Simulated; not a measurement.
**Geometry relaxation of Zn$_{4}$O$_{5}$ (part 2 of 6)**

Continued. System: Zn$_{4}$O$_{5}$ (slab, 27 atoms in the cell). Method: DFT PBE+D3(BJ), scalar-relativistic, plane waves, PAW, no spin polarisation; cutoff 420 eV, 3×3×1 k-mesh, Gaussian smearing of 0.05 eV. The structure derives from an entry of the Crystallography Open Database. The input holds or restrains some coordinates. It belongs to a series of runs on one base structure; here: 1 O3 a cell, tilted, over a top O site.

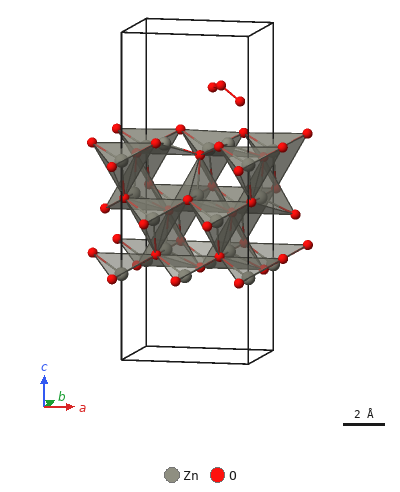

The geometry at step 15 of the log (polyhedral view of the cell of the calculation, with the vacuum cut short, seen slightly off an axis; polyhedra are completed across the faces of the cell).

Output, continued:
```
SCF iter   1: F=—  HF=-48335.675729 eV  |F-HF|=—  |Δ(HF+E_count)|=         —  Δρ=2.22e-2  dr2=1.39e0  ethr=5.93e-4  p=-0.168 e·Å  D=-3.39e-2 V/Å  ΔV_dip=0.89 eV  dr2_dipole=5.52e-3  V_vac-E_F(+/−)=5.97/5.08 eV  ⟨swp⟩=1.0  Hψ=2742  notcnv=0  defer=43
efield: sawtooth ramp at fractional position 0.9887 (handed on by an earlier solve), width 0.0400; the density the first Hamiltonian is built on has a dipole p = -0.168 e·Å; the dipole correction subtracts the counter field D = -3.39e-2 V/Å, which shifts the + side's vacuum level by +0.89 eV against the − side's; the planar-averaged density in the ramp window peaks in size at 5.9e-6 e/Å³
preconditioner: auto → LDOS  [insulator: Δε(μ)=0.068 eV  Ē_g=11.635 eV  σ=0.050 eV  W_gap=0.56  n_scr=152 (ndim 8)  ℏωp=19.0 eV  f_vac=0.611  D(μ)=7.58/eV (n_scr^D=30)  ε∞_Penn≈3.7  β→1.0]
SCF iter   2: F=—  HF=-48335.449175 eV  |F-HF|=—  |Δ(HF+E_count)|=   2.27e-1  Δρ=8.52e-3  dr2=3.56e-1  ethr=5.93e-4  p=-0.200 e·Å  D=-4.03e-2 V/Å  ΔV_dip=1.06 eV  dr2_dipole=1.51e-2  V_vac-E_F(+/−)=6.05/4.99 eV  ⟨swp⟩=2.0  Hψ=1225  notcnv=0  defer=43
preconditioner: auto → Resta (q_TF=auto, 2.181 Å⁻¹)  ε∞=3.7  [insulator: Δε(μ)=0.205 eV  Ē_g=11.632 eV  σ=0.050 eV  W_gap=1.00  n_scr=152 (ndim 8)  ℏωp=19.0 eV  f_vac=0.612  D(μ)=0.17/eV (n_scr^D=0)  ε∞_Penn≈3.7  vacuum switching on, ρ_ref=9.8e-3 e/Å³  β→0.5]
SCF iter   3: F=—  HF=-48335.826061 eV  |F-HF|=—  |Δ(HF+E_count)|=   3.77e-1  Δρ=2.43e-2  dr2=1.71e1  ethr=1.52e-4  p=-0.082 e·Å  D=-1.66e-2 V/Å  ΔV_dip=0.43 eV  dr2_dipole=7.71e0  V_vac-E_F(+/−)=5.85/5.41 eV  ⟨swp⟩=2.8  Hψ=1457  notcnv=0  defer=99  recentre
SCF iter   4: F=—  HF=-48335.456010 eV  |F-HF|=—  |Δ(HF+E_count)|=   3.70e-1  Δρ=4.80e-3  dr2=1.86e-1  ethr=1.52e-4  p=-0.251 e·Å  D=-5.07e-2 V/Å  ΔV_dip=1.33 eV  dr2_dipole=1.81e-2  V_vac-E_F(+/−)=6.10/4.77 eV  ⟨swp⟩=2.0  Hψ=1373  notcnv=0  defer=107
SCF iter   5: F=—  HF=-48335.444238 eV  |F-HF|=—  |Δ(HF+E_count)|=   1.18e-2  Δρ=3.19e-3  dr2=8.15e-2  ethr=7.97e-5  p=-0.237 e·Å  D=-4.78e-2 V/Å  ΔV_dip=1.25 eV  dr2_dipole=2.36e-2  V_vac-E_F(+/−)=6.13/4.87 eV  ⟨swp⟩=2.0  Hψ=1345  notcnv=0  defer=106
SCF iter   6: F=—  HF=-48335.458299 eV  |F-HF|=—  |Δ(HF+E_count)|=   1.41e-2  Δρ=1.63e-3  dr2=5.13e-2  ethr=3.48e-5  p=-0.244 e·Å  D=-4.91e-2 V/Å  ΔV_dip=1.29 eV  dr2_dipole=1.89e-2  V_vac-E_F(+/−)=6.15/4.86 eV  ⟨swp⟩=2.0  Hψ=1149  notcnv=0  defer=106
SCF iter   7: F=—  HF=-48335.456525 eV  |F-HF|=—  |Δ(HF+E_count)|=   1.77e-3  Δρ=1.01e-3  dr2=3.19e-2  ethr=2.19e-5  p=-0.233 e·Å  D=-4.69e-2 V/Å  ΔV_dip=1.23 eV  dr2_dipole=1.46e-2  V_vac-E_F(+/−)=6.14/4.91 eV  ⟨swp⟩=1.2  Hψ=656  notcnv=0  defer=105
SCF iter   8: F=—  HF=-48335.452696 eV  |F-HF|=—  |Δ(HF+E_count)|=   3.83e-3  Δρ=2.94e-4  dr2=2.67e-3  ethr=1.36e-5  p=-0.209 e·Å  D=-4.21e-2 V/Å  ΔV_dip=1.10 eV  dr2_dipole=1.02e-3  V_vac-E_F(+/−)=6.12/5.01 eV  ⟨swp⟩=1.0  Hψ=634  notcnv=0  defer=105
SCF iter   9: F=—  HF=-48335.452792 eV  |F-HF|=—  |Δ(HF+E_count)|=   9.62e-5  Δρ=5.38e-4  dr2=5.74e-3  ethr=1.14e-6  p=-0.206 e·Å  D=-4.15e-2 V/Å  ΔV_dip=1.09 eV  dr2_dipole=1.29e-3  V_vac-E_F(+/−)=6.12/5.03 eV  ⟨swp⟩=2.0  Hψ=959  notcnv=0  defer=98
SCF iter  10: F=—  HF=-48335.452535 eV  |F-HF|=—  |Δ(HF+E_count)|=   2.57e-4  Δρ=2.98e-4  dr2=2.27e-3  ethr=1.14e-6  p=-0.202 e·Å  D=-4.06e-2 V/Å  ΔV_dip=1.07 eV  dr2_dipole=7.73e-4  V_vac-E_F(+/−)=6.11/5.05 eV  ⟨swp⟩=2.0  Hψ=1034  notcnv=0  defer=98
SCF iter  11: F=—  HF=-48335.452470 eV  |F-HF|=—  |Δ(HF+E_count)|=   6.54e-5  Δρ=1.21e-4  dr2=4.76e-4  ethr=9.69e-7  p=-0.206 e·Å  D=-4.14e-2 V/Å  ΔV_dip=1.09 eV  dr2_dipole=2.17e-4  V_vac-E_F(+/−)=6.12/5.03 eV  ⟨swp⟩=1.0  Hψ=613  notcnv=0  defer=98
SCF iter  12: F=-48335.452416 eV  HF=-48335.452445 eV  |F-HF|=2.96e-5  |Δ(HF+E_count)|=   2.44e-5  Δρ=2.60e-5  dr2=2.16e-5  ethr=4.27e-8  p=-0.205 e·Å  D=-4.12e-2 V/Å  ΔV_dip=1.08 eV  dr2_dipole=1.00e-5  V_vac-E_F(+/−)=6.12/5.04 eV  ⟨swp⟩=21.8  Hψ=7576  notcnv=0
SCF 2 converged in 12 iterations: F = -48335.452416 eV  dr2 = 2.16e-5
[... from here on the iterations of each SCF are left out, up to the last one ...]
relax step   2: F+E_penalty+E_count = -48335.45241554 eV  Δ(F+E_penalty+E_count) = -9.808e-2 eV  max|allowed force component| = 2.083e0 eV/Å  Δτ_max = 0.1920 Å  (12 SCF iters, dr2 threshold 1.00e-4 eV, accepted)
[... from here on the SCF iterations and repeated set-up lines of each step are left out, up to the last step ...]
SCF 3 converged in 10 iterations: F = -48335.338588 eV  dr2 = 3.65e-6
relax step   3: F+E_penalty+E_count = -48335.33858787 eV  Δ(F+E_penalty+E_count) = +1.138e-1 eV  max|allowed force component| = 2.860e0 eV/Å  Δτ_max = 0.1948 Å  (10 SCF iters, dr2 threshold 1.00e-4 eV, rejected (line search))
SCF 4 converged in 13 iterations: F = -48335.485605 eV  dr2 = 9.07e-8
relax step   4: F+E_penalty+E_count = -48335.48560534 eV  Δ(F+E_penalty+E_count) = -3.319e-2 eV  max|allowed force component| = 1.851e0 eV/Å  Δτ_max = 0.0974 Å  (13 SCF iters, accepted)
SCF 5 converged in 6 iterations: F = -48335.535729 eV  dr2 = 2.80e-5
relax step   5: F+E_penalty+E_count = -48335.53572931 eV  Δ(F+E_penalty+E_count) = -5.012e-2 eV  max|allowed force component| = 1.359e0 eV/Å  Δτ_max = 0.0972 Å  (6 SCF iters, dr2 threshold 1.00e-4 eV, accepted)
SCF 6 converged in 8 iterations: F = -48335.581029 eV  dr2 = 6.64e-5
relax step   6: F+E_penalty+E_count = -48335.58102945 eV  Δ(F+E_penalty+E_count) = -4.530e-2 eV  max|allowed force component| = 7.861e-1 eV/Å  Δτ_max = 0.1459 Å  (8 SCF iters, dr2 threshold 1.00e-4 eV, accepted)
SCF 7 converged in 7 iterations: F = -48335.614273 eV  dr2 = 8.62e-6
relax step   7: F+E_penalty+E_count = -48335.61427324 eV  Δ(F+E_penalty+E_count) = -3.324e-2 eV  max|allowed force component| = 1.865e-1 eV/Å  Δτ_max = 0.2000 Å  (7 SCF iters, dr2 threshold 1.00e-4 eV, accepted)
SCF 8 converged in 9 iterations: F = -48335.620206 eV  dr2 = 1.58e-6
relax step   8: F+E_penalty+E_count = -48335.62020588 eV  Δ(F+E_penalty+E_count) = -5.933e-3 eV  max|allowed force component| = 5.666e-1 eV/Å  Δτ_max = 0.1969 Å  (9 SCF iters, dr2 threshold 2.17e-6 eV, accepted)
SCF 9 converged in 8 iterations: F = -48335.656098 eV  dr2 = 6.45e-6
relax step   9: F+E_penalty+E_count = -48335.65609754 eV  Δ(F+E_penalty+E_count) = -3.589e-2 eV  max|allowed force component| = 3.939e-1 eV/Å  Δτ_max = 0.2000 Å  (8 SCF iters, dr2 threshold 2.01e-5 eV, accepted)
SCF 10 converged in 8 iterations: F = -48335.686968 eV  dr2 = 5.86e-6
relax step  10: F+E_penalty+E_count = -48335.68696764 eV  Δ(F+E_penalty+E_count) = -3.087e-2 eV  max|allowed force component| = 2.166e-1 eV/Å  Δτ_max = 0.1983 Å  (8 SCF iters, dr2 threshold 7.50e-5 eV, accepted)
SCF 11 converged in 8 iterations: F = -48335.706039 eV  dr2 = 9.13e-6
relax step  11: F+E_penalty+E_count = -48335.70603900 eV  Δ(F+E_penalty+E_count) = -1.907e-2 eV  max|allowed force component| = 5.584e-1 eV/Å  Δτ_max = 0.1937 Å  (8 SCF iters, dr2 threshold 1.42e-5 eV, accepted)
SCF 12 converged in 7 iterations: F = -48335.737914 eV  dr2 = 6.70e-5
relax step  12: F+E_penalty+E_count = -48335.73791442 eV  Δ(F+E_penalty+E_count) = -3.188e-2 eV  max|allowed force component| = 3.621e-1 eV/Å  Δτ_max = 0.1951 Å  (7 SCF iters, dr2 threshold 9.43e-5 eV, accepted)
SCF 13 converged in 8 iterations: F = -48335.772969 eV  dr2 = 2.11e-5
relax step  13: F+E_penalty+E_count = -48335.77296944 eV  Δ(F+E_penalty+E_count) = -3.506e-2 eV  max|allowed force component| = 1.670e-1 eV/Å  Δτ_max = 0.1949 Å  (8 SCF iters, dr2 threshold 5.52e-5 eV, accepted)
SCF 14 converged in 12 iterations: F = -48335.809606 eV  dr2 = 6.02e-9
relax step  14: F+E_penalty+E_count = -48335.80960574 eV  Δ(F+E_penalty+E_count) = -3.664e-2 eV  max|allowed force component| = 5.158e-1 eV/Å  Δτ_max = 0.1968 Å  (12 SCF iters, dr2 threshold 5.93e-6 eV, accepted)
SCF 15 converged in 7 iterations: F = -48335.863777 eV  dr2 = 2.81e-5
relax step  15: F+E_penalty+E_count = -48335.86377660 eV  Δ(F+E_penalty+E_count) = -5.417e-2 eV  max|allowed force component| = 3.756e-1 eV/Å  Δτ_max = 0.1954 Å  (7 SCF iters, dr2 threshold 5.66e-5 eV, accepted)
SCF 16 converged in 9 iterations: F = -48335.927605 eV  dr2 = 2.59e-5
relax step  16: F+E_penalty+E_count = -48335.92760497 eV  Δ(F+E_penalty+E_count) = -6.383e-2 eV  max|allowed force component| = 4.570e-1 eV/Å  Δτ_max = 0.1959 Å  (9 SCF iters, dr2 threshold 7.48e-5 eV, accepted)
SCF 17 converged in 8 iterations: F = -48336.008009 eV  dr2 = 2.18e-6
relax step  17: F+E_penalty+E_count = -48336.00800885 eV  Δ(F+E_penalty+E_count) = -8.040e-2 eV  max|allowed force component| = 4.691e-1 eV/Å  Δτ_max = 0.1954 Å  (8 SCF iters, dr2 threshold 1.00e-4 eV, accepted)
SCF 18 converged in 9 iterations: F = -48336.095796 eV  dr2 = 1.54e-6
relax step  18: F+E_penalty+E_count = -48336.09579617 eV  Δ(F+E_penalty+E_count) = -8.779e-2 eV  max|allowed force component| = 5.113e-1 eV/Å  Δτ_max = 0.1949 Å  (9 SCF iters, dr2 threshold 1.00e-4 eV, accepted)
SCF 19 converged in 10 iterations: F = -48336.160661 eV  dr2 = 1.55e-6
relax step  19: F+E_penalty+E_count = -48336.16066064 eV  Δ(F+E_penalty+E_count) = -6.486e-2 eV  max|allowed force component| = 3.702e-1 eV/Å  Δτ_max = 0.1976 Å  (10 SCF iters, dr2 threshold 1.00e-4 eV, accepted)
SCF 20 converged in 8 iterations: F = -48336.193157 eV  dr2 = 7.86e-6
relax step  20: F+E_penalty+E_count = -48336.19315732 eV  Δ(F+E_penalty+E_count) = -3.250e-2 eV  max|allowed force component| = 3.129e-1 eV/Å  Δτ_max = 0.1947 Å  (8 SCF iters, dr2 threshold 7.18e-5 eV, accepted)
SCF 21 converged in 8 iterations: F = -48336.198390 eV  dr2 = 1.24e-6
relax step  21: F+E_penalty+E_count = -48336.19838978 eV  Δ(F+E_penalty+E_count) = -5.232e-3 eV  max|allowed force component| = 2.578e-1 eV/Å  Δτ_max = 0.1403 Å  (8 SCF iters, dr2 threshold 5.13e-5 eV, accepted)
SCF 22 converged in 7 iterations: F = -48336.210778 eV  dr2 = 5.50e-6
relax step  22: F+E_penalty+E_count = -48336.21077769 eV  Δ(F+E_penalty+E_count) = -1.239e-2 eV  max|allowed force component| = 1.666e-1 eV/Å  Δτ_max = 0.1188 Å  (7 SCF iters, dr2 threshold 4.51e-5 eV, accepted)
SCF 23 converged in 7 iterations: F = -48336.214107 eV  dr2 = 1.15e-6
relax step  23: F+E_penalty+E_count = -48336.21410681 eV  Δ(F+E_penalty+E_count) = -3.329e-3 eV  max|allowed force component| = 1.421e-1 eV/Å  Δτ_max = 0.0604 Å  (7 SCF iters, dr2 threshold 1.16e-5 eV, accepted)
SCF 24 converged in 6 iterations: F = -48336.216872 eV  dr2 = 8.21e-6
relax step  24: F+E_penalty+E_count = -48336.21687216 eV  Δ(F+E_penalty+E_count) = -2.765e-3 eV  max|allowed force component| = 4.279e-2 eV/Å  Δτ_max = 0.0427 Å  (6 SCF iters, dr2 threshold 8.43e-6 eV, accepted)
SCF 25 converged in 9 iterations: F = -48336.218031 eV  dr2 = 3.66e-8
relax step  25: F+E_penalty+E_count = -48336.21803050 eV  Δ(F+E_penalty+E_count) = -1.158e-3 eV  max|allowed force component| = 2.275e-2 eV/Å  Δτ_max = 0.0527 Å  (9 SCF iters, accepted)
SCF 26 converged in 11 iterations: F = -48336.218929 eV  dr2 = 4.55e-9
relax step  26: F+E_penalty+E_count = -48336.21892933 eV  Δ(F+E_penalty+E_count) = -8.988e-4 eV  max|allowed force component| = 6.399e-2 eV/Å  Δτ_max = 0.0863 Å  (11 SCF iters, accepted)
SCF iter   1: F=—  HF=-48336.220165 eV  |F-HF|=—  |Δ(HF+E_count)|=         —  Δρ=2.03e-3  dr2=9.33e-3  ethr=2.73e-5  p=-0.154 e·Å  D=-3.10e-2 V/Å  ΔV_dip=0.81 eV  dr2_dipole=1.51e-6  V_vac-E_F(+/−)=5.83/5.02 eV  ⟨swp⟩=2.0  Hψ=1489  notcnv=0  defer=101
efield: sawtooth ramp at fractional position 0.9887 (handed on by an earlier solve), width 0.0400; the density the first Hamiltonian is built on has a dipole p = -0.154 e·Å; the dipole correction subtracts the counter field D = -3.10e-2 V/Å, which shifts the + side's vacuum level by +0.81 eV against the − side's; the planar-averaged density in the ramp window peaks in size at 3.0e-6 e/Å³
preconditioner: auto → Resta (q_TF=auto, 2.181 Å⁻¹)  ε∞=3.6  [insulator: Δε(μ)=0.195 eV  Ē_g=11.769 eV  σ=0.050 eV  W_gap=0.99  n_scr=152 (ndim 8)  ℏωp=19.0 eV  f_vac=0.616  D(μ)=0.12/eV (n_scr^D=0)  ε∞_Penn≈3.6  vacuum switching on, ρ_ref=1.0e-2 e/Å³]
SCF iter   2: F=—  HF=-48336.219952 eV  |F-HF|=—  |Δ(HF+E_count)|=   2.13e-4  Δρ=1.26e-3  dr2=8.55e-3  ethr=3.99e-6  p=-0.153 e·Å  D=-3.08e-2 V/Å  ΔV_dip=0.81 eV  dr2_dipole=3.01e-6  V_vac-E_F(+/−)=5.83/5.02 eV  ⟨swp⟩=2.0  Hψ=1407  notcnv=0  defer=102
SCF iter   3: F=—  HF=-48336.219517 eV  |F-HF|=—  |Δ(HF+E_count)|=   4.36e-4  Δρ=8.97e-4  dr2=4.35e-3  ethr=3.66e-6  p=-0.154 e·Å  D=-3.10e-2 V/Å  ΔV_dip=0.81 eV  dr2_dipole=4.41e-6  V_vac-E_F(+/−)=5.83/5.02 eV  ⟨swp⟩=2.0  Hψ=1177  notcnv=0  defer=102
SCF iter   4: F=—  HF=-48336.219262 eV  |F-HF|=—  |Δ(HF+E_count)|=   2.55e-4  Δρ=4.49e-4  dr2=1.35e-3  ethr=1.86e-6  p=-0.156 e·Å  D=-3.13e-2 V/Å  ΔV_dip=0.82 eV  dr2_dipole=8.71e-5  V_vac-E_F(+/−)=5.84/5.01 eV  ⟨swp⟩=2.0  Hψ=1131  notcnv=0  defer=102
SCF iter   5: F=—  HF=-48336.219145 eV  |F-HF|=—  |Δ(HF+E_count)|=   1.17e-4  Δρ=1.45e-4  dr2=1.00e-4  ethr=5.76e-7  p=-0.153 e·Å  D=-3.09e-2 V/Å  ΔV_dip=0.81 eV  dr2_dipole=6.26e-6  V_vac-E_F(+/−)=5.83/5.02 eV  ⟨swp⟩=2.0  Hψ=1035  notcnv=0  defer=102
SCF iter   6: F=—  HF=-48336.219151 eV  |F-HF|=—  |Δ(HF+E_count)|=   5.36e-6  Δρ=6.38e-5  dr2=1.16e-5  ethr=4.28e-8  p=-0.154 e·Å  D=-3.10e-2 V/Å  ΔV_dip=0.81 eV  dr2_dipole=8.00e-8  V_vac-E_F(+/−)=5.83/5.02 eV  ⟨swp⟩=2.0  Hψ=1156  notcnv=0  defer=102
SCF iter   7: F=—  HF=-48336.219235 eV  |F-HF|=—  |Δ(HF+E_count)|=   8.43e-5  Δρ=1.47e-5  dr2=9.53e-7  ethr=4.94e-9  p=-0.154 e·Å  D=-3.10e-2 V/Å  ΔV_dip=0.81 eV  dr2_dipole=4.57e-9  V_vac-E_F(+/−)=5.83/5.02 eV  ⟨swp⟩=2.0  Hψ=1190  notcnv=0  defer=102
SCF iter   8: F=—  HF=-48336.219235 eV  |F-HF|=—  |Δ(HF+E_count)|=   3.08e-7  Δρ=4.49e-6  dr2=1.22e-7  ethr=4.07e-10  p=-0.154 e·Å  D=-3.10e-2 V/Å  ΔV_dip=0.81 eV  dr2_dipole=9.35e-10  V_vac-E_F(+/−)=5.83/5.02 eV  ⟨swp⟩=2.0  Hψ=1198  notcnv=0  defer=102
SCF iter   9: F=-48336.219235 eV  HF=-48336.219236 eV  |F-HF|=7.97e-9  |Δ(HF+E_count)|=   4.28e-8  Δρ=1.83e-6  dr2=2.27e-8  ethr=4.27e-11  p=-0.154 e·Å  D=-3.10e-2 V/Å  ΔV_dip=0.81 eV  dr2_dipole=1.41e-10  V_vac-E_F(+/−)=5.83/5.02 eV  ⟨swp⟩=16.8  Hψ=5987  notcnv=0
SCF 27 converged in 9 iterations: F = -48336.219235 eV  dr2 = 2.27e-8
relax step  27: F+E_penalty+E_count = -48336.21923550 eV  Δ(F+E_penalty+E_count) = -3.062e-4 eV  max|allowed force component| = 3.268e-2 eV/Å  Δτ_max = 0.0230 Å  (9 SCF iters, accepted)
WARN: The output density's exchange-correlation potential varies sharply where the density is thin. Do not read a vacuum level from v_tot or v_xc, or from such a field of the output density. On a cell that repeats whose density bears no net charge and no dipole along the vacuum's axis use v_es (v_loc + v_h of the components); under efield.dipole_correction with no amplitude use v_es + v_field, which holds any external_charges[].barrier, or the levels of the report's work_function block, which leave it out; under a non-zero efield.amplitude the vacuum is tilted and has no level; on a cell that repeats and bears such a dipole with no correction it is tilted too, and efield.dipole_correction with no amplitude gives each side of its ramp a level where efield: is served; in a cell that repeats whose density bears a net charge (total_charge, or a fill off its count) it is curved and has none; of a slab under crystal.periodic whose density bears no net charge use v_es, which has a level on each side, short of where the two are joined; of another it falls or rises all the way out and has none; of a slab beside external_charges read slab_vacuum_level instead, which it has where they leave it neutral. The grid or the basis barely resolves most such structure, and the values can differ between equally converged runs; as a rule a tighter scf.convergence.dr2_threshold does not remove it. Where the density itself ripples (under the LDA too) a higher basis.ecutwfc lessens it. The files hold the spikes' plane waves up to the density's cutoff. Files: v_tot_of_output_density and the like, and their columns of v_z.tsv (output.write_potential); v_xc_of_output_density and the like, and their columns of v_comp_z.tsv (output.write_potential_components). Measured: with its Gaussian average of σ = 0.25 Å subtracted twice, the exchange-correlation potential is over 0.1 eV at 325 of the grid points where the equally averaged density (valence and model cores) is under 1e-3 e/Å³, and 0.624 eV at the most among them, at an averaged density of 8.2e-4 e/Å³. The input density's (outcome.potential() and, of a run that writes arrays, v_tot and v_xc) is over 0.1 eV, so measured, at 281 points of its own thin density, 0.624 eV at the most. See output.write_potential in the manual, Limitations
SCF converged after 9 iterations
Free energy (F): -48336.219235 eV
Harris-Foulkes:  -48336.219236 eV  (|F-HF|=7.97e-9)
Internal energy: -48336.219055 eV  (E = F + TS)
E sigma→0 (E₀):  -48336.219145 eV
Entropy (-TS):   -0.000181 eV (-0.007 meV/atom)
Fermi energy:    -1.064026 eV
Dipole field:    D = -0.031023 V/Å  (p = -0.153920 e·Å, saw-weighted, corrected)
Work function:   Φ+ = 5.8337 eV   Φ− = 5.0197 eV
Levels:          The Fermi level and band energies are counted from a zero that moves with the ramp; work functions are not
--- Per-component energies (eV) ---
  E_band       = -1667.461503
  E_kinetic    = 4173.300736
  E_local      = -293101.056242  (includes V_loc(G=0)·N_el)
  E_nonlocal   = 8149.211700
  E_hartree    = 143250.192081
  E_xc         = -2732.057487
  E_vxc        = -2008.840127  (∫ρ·V_xc dr)
  E_paw        = -24346.341280  (= ΣΔE_a)
  E_vpaw       = -5368.379546  (= ΣTr[D̂ρ^β])
  E_aug_tail   = 0.031776  (compensation charges beyond the density's cutoff)
  E_efield     = 0.002388  (sawtooth field / dipole correction)
  E_vefield    = -12.096977  (∫n·V_field dr)
  E_ewald      = 116274.782801
  E_disp       = -4.285528  (pairwise vdW)
  E_smearing   = -0.000181  (= −TS)
  E_closure    = -0.000000  (closes the sum)
  Σ components = -48336.219235   (vs F -48336.219235, Δ=0.00e0)
```

Cost: the PBE+D3(BJ) relaxation behind this (27 atoms in its input) took 6.1 min of wall time on 8 threads of Intel Xeon Platinum 8259CL (Skylake/Cascade Lake), with a peak memory of 3 GiB. The command was `dft run input.yaml --threads 8 --pin off --max-ram 20480MiB --backend cpu --events-out ev --progress --plain --runs-dir out`. The host was shared with other jobs. The program was a development build.
